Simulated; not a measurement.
# CH3Cl3Ge: one molecule under many settings

How do the results and run time of CH3Cl3Ge respond when the settings are drawn wide?

Program: an electronic-structure code, Gaussian basis. Level of theory: the settings change from run to run. These are calculated values, not measurements.

### Step 1. The relaxed structure

The geometry comes from an earlier relaxation with PBE0-D4 in a triple-zeta def2 set; it is a stationary point, not always the lowest conformer.

SMILES `[CH3][Ge]([Cl])([Cl])[Cl]`, 8 atoms, charge 0, spin multiplicity 1.

Atoms are counted from 1 here; the program's logs count them from 0.

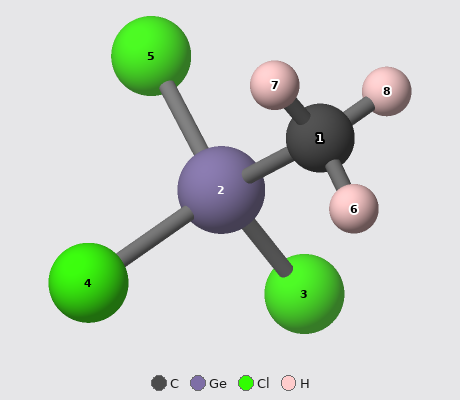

The structure; carbon dark grey, germanium purple, chlorine green, hydrogen pink; atoms are numbered from 1 in the order of the file.

### Step 2. BHLYP/def2-TZVPP

in.yaml

```yaml
crystal:
  periodic: [false, false, false]
  atoms:
    - {symbol: C, position_ang: [-0.721670, -0.204536, 0.818488]}
    - {symbol: Ge, position_ang: [0.537254, 0.134136, -0.598816]}
    - {symbol: Cl, position_ang: [2.175548, -1.233704, -0.527280]}
    - {symbol: Cl, position_ang: [-0.380802, -0.061273, -2.516948]}
    - {symbol: Cl, position_ang: [1.341063, 2.108260, -0.468186]}
    - {symbol: H, position_ang: [-1.109015, -1.217626, 0.713603]}
    - {symbol: H, position_ang: [-1.536809, 0.515098, 0.746901]}
    - {symbol: H, position_ang: [-0.213469, -0.097354, 1.776437]}
basis:
  gaussian: {orbitals: def2-TZVPP}
hamiltonian: {xc: {name: BHLYP}}
output: {forces: true}
```

The run is started by

```sh
$ dft run in.yaml --threads 4 --pin off --events-out ev --progress --plain --max-ram 10444MiB
```

What it wrote:

```text
Functional definition: BHLYP
  name "BHLYP"
  cite "Becke, J. Chem. Phys. 98, 1372 (1993) doi:10.1063/1.464304"
  cite "Becke, Phys. Rev. A 38, 3098 (1988) doi:10.1103/PhysRevA.38.3098"
  cite "Lee, Yang & Parr, Phys. Rev. B 37, 785 (1988) doi:10.1103/PhysRevB.37.785"
  parameter a = 0.5
  exchange = (1 - a)*b88_x + a*exact_x
  correlation = lyp_c
1890 factors; their error is unknown
mean field evaluation 1: about -95171.9667 eV, gradient 4.4e1 eV
mean field evaluation 2: about -95172.6207 eV, gradient 4.2e1 eV
mean field evaluation 4: about -95175.9327 eV, gradient 1.2e0 eV
mean field evaluation 8: about -95176.6985 eV, gradient 5.1e-2 eV
mean field -95176.69851501 eV, -3497.6791573433 hartree, gradient 3.8e-5 eV, S^2 0.000000; 0 other end points of the search recorded, 0 dependent functions left out
the calculation of the forces begins
reference -95176.69871889 eV, -3497.6791648359 hartree; 46, 46 occupied and 201, 201 virtual orbitals, 1890 factors
Total energy: -95176.69871889 eV, -3497.6791648359 hartree
Atom 0 at    -0.721670    -0.204536     0.818488 Å, force    -0.144405    -0.037816     0.162283 eV/Å
Atom 1 at     0.537254     0.134136    -0.598816 Å, force    -0.010288    -0.001871     0.011317 eV/Å
Atom 2 at     2.175548    -1.233704    -0.527280 Å, force     0.002798    -0.002290    -0.000165 eV/Å
Atom 3 at    -0.380802    -0.061273    -2.516948 Å, force    -0.000974    -0.000205    -0.003368 eV/Å
Atom 4 at     1.341063     2.108260    -0.468186 Å, force     0.001950     0.002966    -0.000455 eV/Å
Atom 5 at    -1.109015    -1.217626     0.713603 Å, force     0.096613     0.293890     0.051398 eV/Å
Atom 6 at    -1.536809     0.515098     0.746901 Å, force     0.222417    -0.217915     0.041559 eV/Å
Atom 7 at    -0.213469    -0.097354     1.776437 Å, force    -0.168110    -0.036760    -0.262568 eV/Å
Dipole moment:    -0.367348    -0.099083     0.413616 e Å
```

It took 6.5 s on 4 threads of Arm Neoverse V1, shared host; peak memory 1 GiB.

Largest force 0.314 eV/Å, dipole 2.70 D.

### Step 3. PBE0-DH/def2-TZVPP

Set apart from the defaults: high accuracy.

Changes to in.yaml since step 2:

```diff
@@ -13,3 +13,4 @@
   gaussian: {orbitals: def2-TZVPP}
-hamiltonian: {xc: {name: BHLYP}}
+hamiltonian: {xc: {name: PBE0-DH}}
+accuracy: high
 output: {forces: true}
```

The command is unchanged.

What it wrote:

```text
Functional definition: PBE0-DH
  name "PBE0-DH"
  cite "Brémond & Adamo, J. Chem. Phys. 135, 024106 (2011) doi:10.1063/1.3604569"
  cite "Perdew, Burke & Ernzerhof, Phys. Rev. Lett. 77, 3865 (1996) doi:10.1103/PhysRevLett.77.3865"
  parameter a = 1/2
  parameter c = 1/8
  exchange = (1 - a)*pbe_x + a*exact_x
  correlation = (1 - c)*pbe_c + c*(mp2_os + mp2_ss)
3969 factors; integrals over basis functions are off by at most 1.7e-8 eV
mean field evaluation 1: about -95145.4353 eV, gradient 4.1e1 eV
mean field evaluation 2: about -95145.5775 eV, gradient 4.1e1 eV
mean field evaluation 4: about -95149.1091 eV, gradient 4.7e0 eV
mean field evaluation 8: about -95149.1384 eV, gradient 8.1e-2 eV
mean field evaluation 16: about -95149.1384 eV, gradient 2.0e-5 eV
mean field -95149.13840400 eV, -3496.6663419445 hartree, gradient 9.8e-8 eV, S^2 0.000000; 0 other end points of the search recorded, 0 dependent functions left out
25 core orbitals not correlated: weight in the atoms' cores, before any rotation towards them, 1.000 or more for the frozen orbitals, at most 0.000 for the correlated occupied ones
reference -95149.13840566 eV, -3496.6663420057 hartree; 21, 21 occupied and 201, 201 virtual orbitals, 3969 factors
second order -33.05549018 eV of doubles, -0.00000000 eV of singles
the calculation of the forces begins
Total energy: -95153.27034194 eV, -3496.8181878630 hartree
Atom 0 at    -0.721670    -0.204536     0.818488 Å, force     0.029790     0.008951    -0.033799 eV/Å
Atom 1 at     0.537254     0.134136    -0.598816 Å, force     0.026829     0.008063    -0.030368 eV/Å
Atom 2 at     2.175548    -1.233704    -0.527280 Å, force    -0.159112     0.136661    -0.011214 eV/Å
Atom 3 at    -0.380802    -0.061273    -2.516948 Å, force     0.095075     0.020518     0.186451 eV/Å
Atom 4 at     1.341063     2.108260    -0.468186 Å, force    -0.075882    -0.195379    -0.017499 eV/Å
Atom 5 at    -1.109015    -1.217626     0.713603 Å, force     0.048263     0.130611     0.016311 eV/Å
Atom 6 at    -1.536809     0.515098     0.746901 Å, force     0.103379    -0.094662     0.012006 eV/Å
Atom 7 at    -0.213469    -0.097354     1.776437 Å, force    -0.068342    -0.014762    -0.121888 eV/Å
Dipole moment:    -0.363534    -0.098045     0.409319 e Å
```

It took 64 s on 4 threads of Arm Neoverse V1, shared host; peak memory 1.9 GiB.

Largest force 0.210 eV/Å, dipole 2.67 D.

### Step 4. PBE0/pcseg-2

Options: charge +1, multiplicity 2, atoms shaken by 0.08 Å, D3(BJ) dispersion, the search for lower states set to full.

in.yaml

```yaml
crystal:
  periodic: [false, false, false]
  atoms:
    - {symbol: C, position_ang: [-0.738142, -0.113434, 0.856816]}
    - {symbol: Ge, position_ang: [0.655549, 0.129658, -0.688372]}
    - {symbol: Cl, position_ang: [2.276035, -1.080395, -0.675917]}
    - {symbol: Cl, position_ang: [-0.336287, -0.136132, -2.603072]}
    - {symbol: Cl, position_ang: [1.265723, 2.261255, -0.393529]}
    - {symbol: H, position_ang: [-1.094201, -1.192310, 0.687817]}
    - {symbol: H, position_ang: [-1.605923, 0.530869, 0.927749]}
    - {symbol: H, position_ang: [-0.194632, -0.136758, 1.838807]}
basis:
  gaussian: {orbitals: pcseg-2}
total_charge: 1
magnetization: {spin_polarized: true, initial_magnetization: 1}
hamiltonian: {xc: {name: PBE0}, dispersion: d3bj}
scf: {lower_state_search: full}
output: {forces: true}
```

Launched as before.

What it wrote:

```text
Functional definition: PBE0
  name "PBE0"
  cite "Adamo & Barone, J. Chem. Phys. 110, 6158 (1999) doi:10.1063/1.478522"
  cite "Perdew, Burke & Ernzerhof, Phys. Rev. Lett. 77, 3865 (1996) doi:10.1103/PhysRevLett.77.3865"
  parent pbe
  parameter a = 0.25
  parameter kappa = 0.804
  parameter beta = 0.06672455060314922
  exchange = (1 - a)*pbe_x(kappa = kappa, mu = beta*pi^2/3) + a*exact_x
  correlation = pbe_c(beta = beta)
1530 factors; their error is unknown
mean field evaluation 1: about -95138.0108 eV, gradient 4.3e1 eV
mean field evaluation 2: about -95120.0569 eV, gradient 5.9e1 eV
mean field evaluation 4: about -95146.1252 eV, gradient 8.4e0 eV
mean field evaluation 8: about -95146.6001 eV, gradient 5.0e-1 eV
mean field evaluation 16: about -95138.0127 eV, gradient 4.3e1 eV
mean field evaluation 32: about -95147.4211 eV, gradient 2.1e0 eV
mean field evaluation 64: about -95146.1092 eV, gradient 8.0e0 eV
mean field evaluation 96: about -95147.4534 eV, gradient 3.5e-5 eV
mean field evaluation 128: about -95147.4534 eV, gradient 6.3e-4 eV
mean field -95147.45339338 eV, -3496.6044189466 hartree, gradient 8.0e-6 eV, S^2 0.760533; 10 other end points of the search recorded, 0 dependent functions left out
the calculation of the forces begins
reference -95147.45342694 eV, -3496.6044201798 hartree; 46, 45 occupied and 171, 172 virtual orbitals, 1530 factors
Total energy: -95147.68668667 eV, -3496.6129923167 hartree
Atom 0 at    -0.738142    -0.113434     0.856816 Å, force    -0.288280    -2.277521     1.577097 eV/Å
Atom 1 at     0.655549     0.129658    -0.688372 Å, force    -1.340797     1.654199    -0.858643 eV/Å
Atom 2 at     2.276035    -1.080395    -0.675917 Å, force     0.980052    -0.812393     0.354034 eV/Å
Atom 3 at    -0.336287    -0.136132    -2.603072 Å, force     0.237801     0.264244     1.126793 eV/Å
Atom 4 at     1.265723     2.261255    -0.393529 Å, force    -0.547506    -1.198461    -0.000558 eV/Å
Atom 5 at    -1.094201    -1.192310     0.687817 Å, force     0.661386     1.358557    -0.450663 eV/Å
Atom 6 at    -1.605923     0.530869     0.927749 Å, force     0.196895     0.563701    -0.637547 eV/Å
Atom 7 at    -0.194632    -0.136758     1.838807 Å, force     0.100450     0.447674    -1.110514 eV/Å
Dipole moment:    -0.460028    -0.085023     0.655110 e Å
```

Run time: 40 s. Hardware: 4 threads of Arm Neoverse V1, shared host; peak memory 1.3 GiB.

Largest force 2.785 eV/Å, ⟨S²⟩ 0.761.

### Step 5. r2SCANh/def2-mTZVPP

This run has charge +1, multiplicity 2, restricted open-shell orbitals, D3(BJ) dispersion, high accuracy.

in.yaml

```yaml
crystal:
  periodic: [false, false, false]
  atoms:
    - {symbol: C, position_ang: [-0.721670, -0.204536, 0.818488]}
    - {symbol: Ge, position_ang: [0.537254, 0.134136, -0.598816]}
    - {symbol: Cl, position_ang: [2.175548, -1.233704, -0.527280]}
    - {symbol: Cl, position_ang: [-0.380802, -0.061273, -2.516948]}
    - {symbol: Cl, position_ang: [1.341063, 2.108260, -0.468186]}
    - {symbol: H, position_ang: [-1.109015, -1.217626, 0.713603]}
    - {symbol: H, position_ang: [-1.536809, 0.515098, 0.746901]}
    - {symbol: H, position_ang: [-0.213469, -0.097354, 1.776437]}
basis:
  gaussian: {orbitals: def2-mTZVPP}
total_charge: 1
magnetization: {spin_polarized: false, initial_magnetization: 1}
hamiltonian: {xc: {name: r2SCANh}, dispersion: d3bj}
accuracy: high
```

The command is unchanged.

What it wrote:

```text
Warning: the engine holds no damping parameters fitted to this dispersion correction and functional, so the run takes those fitted to r2scanh beside the three-body term, which d3bj leaves out (hamiltonian.dispersion, under Limitations)
Functional definition: r2SCANh
  name "r2SCANh"
  cite "Bursch, Neugebauer, Ehlert & Grimme, J. Chem. Phys. 156, 134105 (2022) doi:10.1063/5.0086040"
  cite "Furness, Kaplan, Ning, Perdew & Sun, J. Phys. Chem. Lett. 11, 8208 (2020) doi:10.1021/acs.jpclett.0c02405"
  cite "Furness, Kaplan, Ning, Perdew & Sun, J. Phys. Chem. Lett. 11, 9248 (2020) doi:10.1021/acs.jpclett.0c03077"
  parent r2scan
  parameter a = 0.1
  parameter k0 = 0.174
  parameter k1 = 0.065
  parameter a1 = 4.9479
  exchange = (1 - a)*r2scan_x(k0 = k0, k1 = k1, a1 = a1) + a*exact_x
  correlation = r2scan_c
2893 factors; integrals over basis functions are off by at most 1.1e-8 eV
mean field evaluation 1: about -95155.5443 eV, gradient 5.7e1 eV
mean field evaluation 2: about -95155.6164 eV, gradient 5.7e1 eV
mean field evaluation 4: about -95160.4914 eV, gradient 2.7e1 eV
mean field evaluation 8: about -95162.2573 eV, gradient 1.1e1 eV
mean field evaluation 16: about -95162.7539 eV, gradient 1.6e-1 eV
mean field evaluation 32: about -95162.7365 eV, gradient 2.2e0 eV
mean field evaluation 64: about -95162.5637 eV, gradient 3.3e0 eV
mean field evaluation 96: about -95162.7121 eV, gradient 6.6e-1 eV
mean field -95162.75420484 eV, -3497.1667133964 hartree, gradient 1.7e-8 eV, S^2 0.750000; 12 other end points of the search recorded, 0 dependent functions left out
reference -95162.75420664 eV, -3497.1667134626 hartree; 46, 45 occupied and 105, 106 virtual orbitals, 2893 factors
Total energy: -95162.83645585 eV, -3497.1697360654 hartree
```

Wall time 92 s (4 threads of Arm Neoverse V1, shared host); peak memory 1.2 GiB.

[end of part 1 of 2]
